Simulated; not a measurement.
# O_i (6-fold void) in ZnO (P6_3mc), charge 0, part 2 of 2

Wanted: the geometry of O_i (6-fold void) at charge 0 in ZnO (P6_3mc), and the states that it brings. We take a cell of 72 host atoms with 1 O put in.

Plane-wave PAW DFT, r2SCAN; relaxation and single points of a defect supercell.

So far: The structure; Geometry, r2SCAN.

## (2) Geometry, r2SCAN (continued)

Level of this step: plane-wave PAW DFT, r2SCAN; relaxation of all atoms of a defect supercell; PAW set soft_1.

Step by step:

| step | energy less that of the first step (eV) | largest force component (eV/Å) |
| --- | --- | --- |
| 1 | 0.0000 | 4.4590 |
| 2 | -2.0770 | 2.1031 |
| 3 | -3.0670 | 0.3954 |
| 4 | -3.1654 | 0.1353 |
| 5 | -3.1631 | 0.2047 |
| 6 | -3.1789 | 0.0689 |
| 7 | -3.1646 | 0.2252 |
| 8 | -3.1809 | 0.0367 |
| 9 | -3.1813 | 0.0218 |
| 10 | -3.1811 | 0.0217 |
| 11 | -3.1814 | 0.0046 |

Relaxation steps 5, 7, 10 were tried and not accepted.

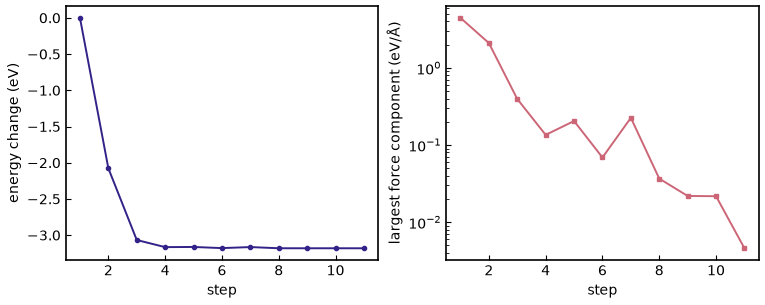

Energy and largest force along the relaxation.

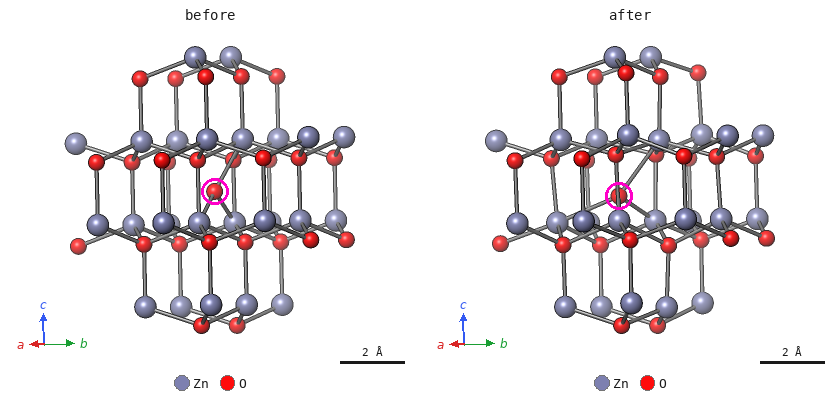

Before and after: the atoms that start within 5 Å of the centre. O73, which moves most, is ringed if it is among them.

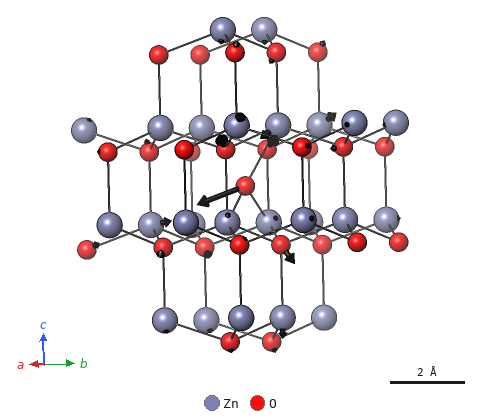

Displacements in the relaxation from the typed sites near the centre, exaggerated, the mean shift taken out; the longest in the cell stands for 0.56 Å.

The atoms that moved most (Å, from the sites as typed, ahead of the random displacement, the mean shift of all atoms taken out):

| atom | dx | dy | dz | length |
| --- | --- | --- | --- | --- |
| O73 | -0.012 | -0.532 | -0.178 | 0.561 |
| O67 | 0.209 | 0.021 | 0.124 | 0.244 |
| O43 | -0.205 | 0.016 | 0.120 | 0.238 |
| O68 | 0.000 | 0.114 | -0.156 | 0.193 |
| Zn22 | 0.107 | 0.080 | 0.080 | 0.156 |
| Zn46 | -0.106 | 0.080 | 0.078 | 0.155 |
| Zn70 | 0.003 | -0.125 | -0.082 | 0.150 |
| Zn33 | -0.001 | 0.136 | 0.022 | 0.138 |

The largest force component ends at 0.0046 eV/Å, within the tolerance of 0.02 eV/Å. The energy fell by 3.18 eV, counted from the randomly displaced start.

Neighbours of O73 at the end:

| atom | distance (Å) |
| --- | --- |
| Zn41 | 1.919 |
| Zn65 | 1.930 |
| Zn70 | 2.208 |
| Zn33 | 2.226 |
| O68 | 2.283 |
| O43 | 2.301 |
| O67 | 2.326 |
| O35 | 2.548 |

## (3) Levels and charges at this geometry

The relaxed structure is kept and the sampling changed to a 2×2×2 shifted mesh. This run also reports how far each state near the gap is spread, and the spin density at the nuclei.

The sampling is now a 2×2×2 shifted mesh.

q0_M2.point/input.yaml reads:

```yaml
crystal:
  checkpoint: "../q0_M2.relax.run"
  host: checkpoint
basis:
  ecutwfc: 500
  xc_grid: 2
hamiltonian:
  xc: r2scan
  pseudopotentials: { kind: paw, paw: { folder: soft_1 } }
kpoints:
  mp_grid: { grid: [2, 2, 2], shift: [0.5, 0.5, 0.5] }
magnetization:
  spin_polarized: true
  initial_magnetization: 2
  spin_locking: { lock_magnetization: hard }
scf:
  occupations: { method: fermi_dirac, width: 0.01 }
  max_iter: 80
output:
  forces: true
  eigenvalues: true
  charged_corrections:
    epsilon: [5.3, 5.3, 5.34]
    static_epsilon: [10.07, 10.07, 10.93]
    defect_position: [0.719085, 0.771503, 0.345078]
  eigenstates: { localisation: true }
  populations: true
  efg: {}
  band_densities: [{ bands: [v1, v1] }, { bands: [c1, c1] }]
  write_density: true
  write_potential: true
  volumetric_format: npy
checkpoint:
  read: "../q0_M2.relax.run"
  write: "../q0_M2.point.run"
  compress: false
  write_wavefunctions: false
  write_every: 100000
```

Run with:

```console
$ dft run input.yaml --threads 4 --pin off --max-ram 15073MiB --backend cpu --events-out ev --progress --plain --runs-dir out
```

Numbers of over 12 decimals in the logs are rounded to 6 here.

What it wrote:

```text
[...]
crystal.checkpoint: the structure is that of <dir>, a `relax` run, at its step 11: its result, under r2scan at a charge of 0 e; 73 atoms read, 0 with a starting moment; crystal.structure_sha256 for this input is
[...]
Crystal: 73 atoms, lattice volume = 850.248 Å³
Basis set: ecut = 500 eV, 21561 PW (Γ), exchange–correlation on 144×144×160 points (8 copies of the dense FFT grid, shifted against one another)
Bands: 401, of which v1, the nominal top of the filled ones, is band 327 counted from 1 (326 counted from 0)
Symmetry: 1 space group operations
[...]
k-points: 4 of 8 (time reversal used)
[...]
Stability of the state it starts from, as read at its close in the collinear treatment: not read, because the mixer in use, unlike msr1, does not test its closes by its own steps (another_mixer); its run was given moments
Starting moments: Σ|m| = 2 μB on 73 of 73 sites; this step starts from the density that it was given
[...]
SCF iter  11: F=-140780.441883 eV  HF=-140780.441883 eV  |F-HF|=1.05e-8  |Δ(HF+E_count)|=   5.72e-8  Δρ=2.19e-6 (↑1.79e-6 ↓2.19e-6)  dr2=6.13e-8  dr2_τ=8.16e-10  dr2_m=1.33e-9  M=2.000 μB ∫|m|=2.313 μB  ethr=1.53e-11  ⟨swp⟩=8.9  Hψ=19512  notcnv=0
SCF 1 converged in 11 iterations: F = -140780.441883 eV  dr2 = 6.13e-8
[...]
this state was not tested for a lower state beside it, because the mixer in use, unlike msr1, does not test its closes by its own steps (another_mixer; see scf.mixing.algorithm and scf.lower_state_search)
SCF converged after 11 iterations
Magnetization: 2.0000 μB (328.0000 up, 326.0000 down)
Absolute magnetization: 2.3275 μB (∫|ρ↑−ρ↓|, with the PAW one-centre terms)
[...]
Per-site moments (μB) at R_I (Å): [(0.000922954, 0.810846), (0.000462124, 0.810348), (0.00560722, 0.804540), [... 70 left out ...]
Free energy (F): -140780.441883 eV
[...]
Internal energy: -140780.441883 eV  (E = F + TS)
E sigma→0 (E₀):  -140780.441883 eV
Fermi energy:    7.276174 (↑ 8.004414, ↓ 7.276174) eV
[...]
--- Forces (eV/Å), atoms counted from 1 ---
  atom   1  Zn    -0.01512196     0.01205768     0.01008316
  atom   2  Zn     0.01380515     0.00098857     0.01681018
  [... 30 atoms left out ...]
  atom  33  Zn    -0.01911124     0.01016925     0.00790083
  [... 4 atoms left out ...]
  atom  38  Zn     0.00392641     0.00109039     0.00432023
  [... 2 atoms left out ...]
  atom  41  Zn    -0.00971810    -0.01498856     0.01403316
  [... 1 atom left out ...]
  atom  43  O     -0.05379080     0.01903897     0.01924831
  [... 18 atoms left out ...]
  atom  62  Zn     0.00429327     0.00234877     0.00116011
  [... 2 atoms left out ...]
  atom  65  Zn    -0.00423710    -0.00322105     0.02161997
  [... 1 atom left out ...]
  atom  67  O      0.00811026    -0.02486154    -0.01070418
  atom  68  O     -0.00961367    -0.03487238     0.01718416
  [... 1 atom left out ...]
  atom  70  Zn     0.00002413    -0.00635856     0.00656478
  [... 2 atoms left out ...]
  atom  73  O      0.05543164     0.03651255    -0.05847106
  max |Σ_I F_I| component: 7.36e-3 eV/Å
--- PAW observables at the nuclei: V_zz in 10²¹ V/m², potentials from the cell's mean, atoms counted from 1 ---
  [... 64 lines on atoms farther from the defect left out ...]
  atom  33  Zn V_zz =    +1.143927   η = 0.7973   by run symmetry: allowed
            electrostatic potential = -3946.023343 V   contact ρ = 169862.128469 e/Å³   contact ρ_s (e/Å³): all electrons -0.260610, valence -0.249747
  [... 8 lines on atoms farther from the defect left out ...]
  atom  38  Zn V_zz =    +1.655913   η = 0.8180   by run symmetry: allowed
[...]
atom  41  Zn V_zz =    -3.929315   η = 0.7846   by run symmetry: allowed
[...]
atom  43  O  V_zz =    +2.519061   η = 0.8665   by run symmetry: allowed
[...]
atom  62  Zn V_zz =    +1.609390   η = 0.9344   by run symmetry: allowed
[...]
atom  65  Zn V_zz =    -3.659059   η = 0.7824   by run symmetry: allowed
[...]
atom  67  O  V_zz =    -1.989193   η = 0.8988   by run symmetry: allowed
[...]
atom  68  O  V_zz =    +4.382427   η = 0.0243   by run symmetry: allowed
[...]
atom  70  Zn V_zz =    +1.630603   η = 0.6799   by run symmetry: allowed
[...]
atom  73  O  V_zz =   -14.677097   η = 0.0925   by run symmetry: allowed
[...]
--- Band table (eV; the first three rows and the last of 8) ---
[...]
[... further k-points left out ...]
--- Löwdin populations: 73 sites ---
  site symbol       q [e]    m [muB]
     0     Zn     10.5173     0.0003
     1     Zn     10.5166    -0.0001
  [... 30 atoms left out ...]
    32     Zn     10.5133    -0.0024
  [... 4 atoms left out ...]
    37     Zn     10.5155    -0.0020
  [... 2 atoms left out ...]
    40     Zn     10.4600     0.0384
  [... 1 atom left out ...]
    42      O      7.2216     0.1947
  [... 18 atoms left out ...]
    61     Zn     10.5163    -0.0019
  [... 2 atoms left out ...]
    64     Zn     10.4621     0.0367
  [... 1 atom left out ...]
    66      O      7.2362     0.1661
    67      O      7.1559     0.3353
  [... 1 atom left out ...]
    69     Zn     10.5085    -0.0012
  [... 2 atoms left out ...]
    72      O      6.7822     0.9014
  spilling = 0.009042 (of n_electrons = 654.000000)
--- Band densities, each state counted as filled ---
  window                                       electrons  max residual (eV)  cut levels
  bands: [v1, v1]                    1.000000 + 1.000000             1.7e-4           0
  bands: [c1, c1]                    1.000000 + 1.000000             3.1e-4           0
```

Wall time 7.8 min (4 threads of Arm Neoverse V2, shared host); peak memory 8.3 GiB.

Reading the cycles: dr2 is the Hartree energy of the density residual (eV), the measure of convergence; HF is the Harris–Foulkes estimate of the energy, which meets the free energy F at convergence.

Under r2SCAN at a 2×2×2 shifted mesh the largest force component on this structure is 0.06 eV/Å.

States next to the filling edge at the first k-point, on the run's own zero (eigenstates.tsv). The participation number counts the atoms that a state is spread over, of 73; bands count from 0.

| spin | band | energy (eV) | occupation | participation | largest share on | share |
| --- | --- | --- | --- | --- | --- | --- |
| down | 320 | 6.567 | 1.00 | 58.8 | O60 | 0.03 |
| down | 321 | 6.584 | 1.00 | 55.5 | O7 | 0.04 |
| down | 322 | 6.607 | 1.00 | 58.0 | O60 | 0.04 |
| down | 323 | 6.737 | 1.00 | 61.1 | O35 | 0.03 |
| down | 324 | 6.797 | 1.00 | 60.4 | O36 | 0.04 |
| down | 325 | 6.985 | 1.00 | 9.8 | O73 | 0.27 |
| down | 326 | 7.566 | 0.00 | 7.1 | O73 | 0.31 |
| down | 327 | 7.712 | 0.00 | 4.3 | O73 | 0.42 |
| down | 328 | 9.717 | 0.00 | 71.2 | O28 | 0.02 |
| down | 329 | 10.570 | 0.00 | 59.1 | Zn61 | 0.02 |
| down | 330 | 10.652 | 0.00 | 59.0 | O72 | 0.03 |
| up | 322 | 6.543 | 1.00 | 56.8 | O67 | 0.03 |
| up | 323 | 6.569 | 1.00 | 55.7 | O35 | 0.04 |
| up | 324 | 6.633 | 1.00 | 41.9 | O73 | 0.08 |
| up | 325 | 6.695 | 1.00 | 37.1 | O67 | 0.08 |
| up | 326 | 6.741 | 1.00 | 56.7 | O36 | 0.04 |
| up | 327 | 6.813 | 1.00 | 53.4 | O43 | 0.05 |
| up | 328 | 9.693 | 0.00 | 71.2 | O28 | 0.02 |
| up | 329 | 10.545 | 0.00 | 59.1 | Zn17 | 0.02 |
| up | 330 | 10.614 | 0.00 | 59.1 | O72 | 0.03 |
| up | 331 | 10.859 | 0.00 | 69.0 | O8 | 0.02 |
| up | 332 | 11.456 | 0.00 | 56.8 | O27 | 0.03 |

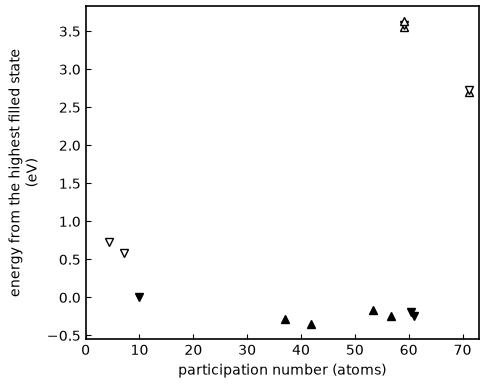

States next to the filling edge at the first k-point: energy against spread. Filled marks are occupied, open marks empty; triangles up and down are the spins.

Under r2SCAN at the first k-point of a 2×2×2 shifted mesh, the highest filled state is spin down, spread over 10 of 73 atoms, and the lowest empty one, 0.58 eV above it, is spin down, spread over 7 of 73 atoms.

Löwdin populations of the atoms near the centre, and their excess over far atoms of the same element, which can also hold differences between inequivalent host sites (the log counts sites from 0):

| atom | distance from the centre (Å) | electrons | excess |
| --- | --- | --- | --- |
| O73 | 0.56 | 6.782 | -0.532 |
| Zn70 | 1.76 | 10.509 | -0.008 |
| Zn65 | 1.91 | 10.462 | -0.054 |
| Zn41 | 1.92 | 10.460 | -0.057 |
| O68 | 2.09 | 7.156 | -0.159 |
| O43 | 2.13 | 7.222 | -0.093 |
| O67 | 2.14 | 7.236 | -0.078 |
| Zn33 | 2.78 | 10.513 | -0.003 |

The largest moments in the atoms' spheres: O73 0.79, O68 0.30, O43 0.17, O67 0.15, Zn41 0.08, Zn65 0.08 μB.

Contact couplings A = (2/3) μ0 ge μB gN μN ρs / (2S h), for each element's most abundant magnetic isotope:

| atom | isotope | distance from the centre (Å) | contact spin density (e/Å³) | A (MHz) |
| --- | --- | --- | --- | --- |
| O73 | 17O | 0.56 | 0.794 | -35.7 |
| O68 | 17O | 2.09 | 0.746 | -33.5 |
| Zn41 | 67Zn | 1.92 | -1.51 | -31.4 |
| Zn65 | 67Zn | 1.91 | -1.47 | -30.4 |
| O43 | 17O | 2.13 | 0.369 | -16.6 |
| O67 | 17O | 2.14 | 0.299 | -13.4 |
| Zn70 | 67Zn | 1.76 | -0.453 | -9.4 |
| Zn66 | 67Zn | 3.84 | -0.284 | -5.9 |
| Zn49 | 67Zn | 3.05 | -0.266 | -5.5 |
| Zn33 | 67Zn | 2.78 | -0.261 | -5.4 |

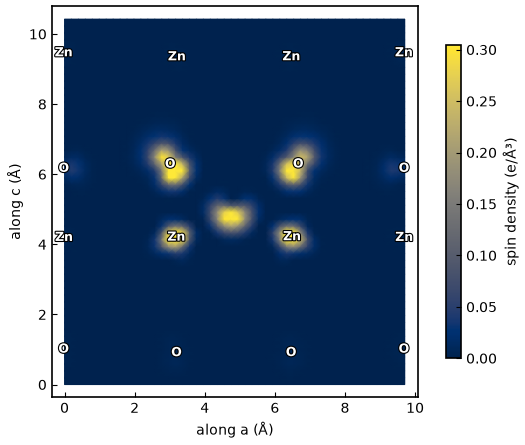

Spin density in the ac plane at fractional y = 0.772, through the centre, with atoms of Zn and O within 0.45 Å of it.

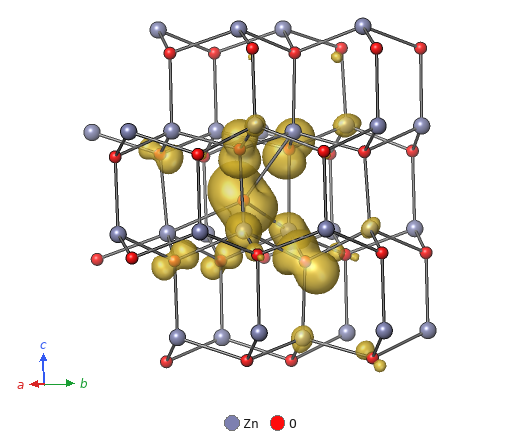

Surface of spin density = 0.038 e/Å³, which holds about 70 % of the integral of its size. Atoms within 5.5 Å of the centre are drawn.

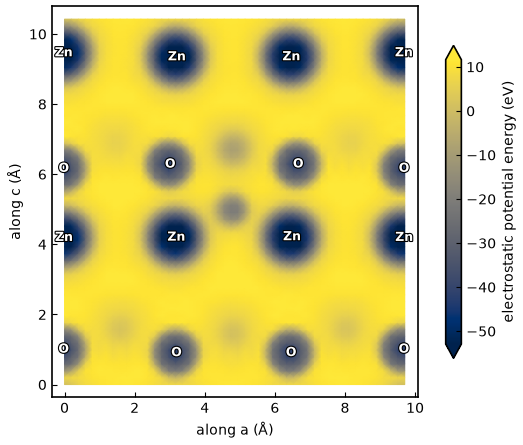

Electrostatic potential energy in the ac plane at fractional y = 0.772, through the centre, with atoms of Zn and O within 0.45 Å of it. With pseudopotentials it is smooth inside the atoms' cores, unlike the true potential.

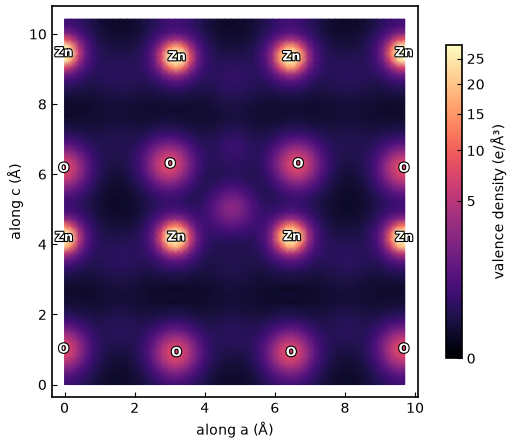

Valence density in the ac plane at fractional y = 0.772, through the centre, with atoms of Zn and O within 0.45 Å of it. It is the smooth field of the valence electrons, not physical close to the nuclei. The colour scale is stretched toward low values.

From the caveats of place-levels on the r2SCAN run of this state at a 2×2×2 shifted mesh, each cut to its opening words:

- charge 0 (2 μB): its displacements don't fall off away from the defect: farther atoms stand 0.035 Å off the host's places
- charge 0 (2 μB): flagged: stability check not made

## (4) Results

| Quantity | Value |
| --- | --- |
| charge | 0 |
| total moment | 2.00 μB, locked in the input |
| energy over the lowest state of this charge, uncorrected | 1.24 eV |
| energy gained in the first finished relaxation of this state as set up | 3.18 eV, from the start as set up |
| largest displacement from the places given at the start | 0.56 Å |
| neighbours of O73 | Zn 1.92, Zn 1.93, Zn 2.21, Zn 2.23, O 2.28, O 2.30, O 2.33 Å |
| highest filled state at the first k-point | spin down, spread over 10 of 73 atoms |
| lowest empty state at the first k-point | 0.58 eV above it, spin down, spread over 7 of 73 atoms |
| largest moment in an atom's sphere | 0.79 μB on O73 |
| largest contact hyperfine coupling | -36 MHz (17O, O73) |

In words: At charge 0 the cell relaxes by 3.18 eV from its start (a figure that depends in part on that start) in its first finished relaxation; after the last one (r2SCAN) atoms stand up to 0.56 Å from the places given at the start; at the first k-point the highest filled state is spread over 10 of 73 atoms and the lowest empty one lies 0.58 eV above it. place-levels (r2SCAN) holds charge 0 at 0 μB (lowest) and 2 μB (1.24 eV over the lowest), and puts (+1/0) at -0.01 eV (with band filling) and (0/−1) at 1.86 eV (no change of the lowest state) above the valence top, with a gap of 1.23 eV. Another run of this charge, with another spin or start, lies 1.24 eV lower under r2SCAN at a 2×2×2 shifted mesh, so this is not the ground state. The energy fell by 3.181 eV from the randomly displaced start; against the sites as typed, O73 ends farthest off, by 0.56 Å, once the mean shift is taken out. Keep in mind: r2SCAN makes the gap too small and tends to spread out bound carriers.

[Logs are printed without paths, hosts, clocks, repeated set-up lines and the standing remarks that a program may print on its own settings, such as how far it seeks lower states.]

[Hosts, paths, dates, database ids (printed as entryN), source tags and the programs' standing remarks are cut or masked in the printed files.]

[A defect's name tells the site on which it was built; relaxed atoms can leave that site.]

[For some hosts the program warned that the k-mesh of the response run may be too coarse for force constants and the static dielectric constant; such warnings are not shown here.]
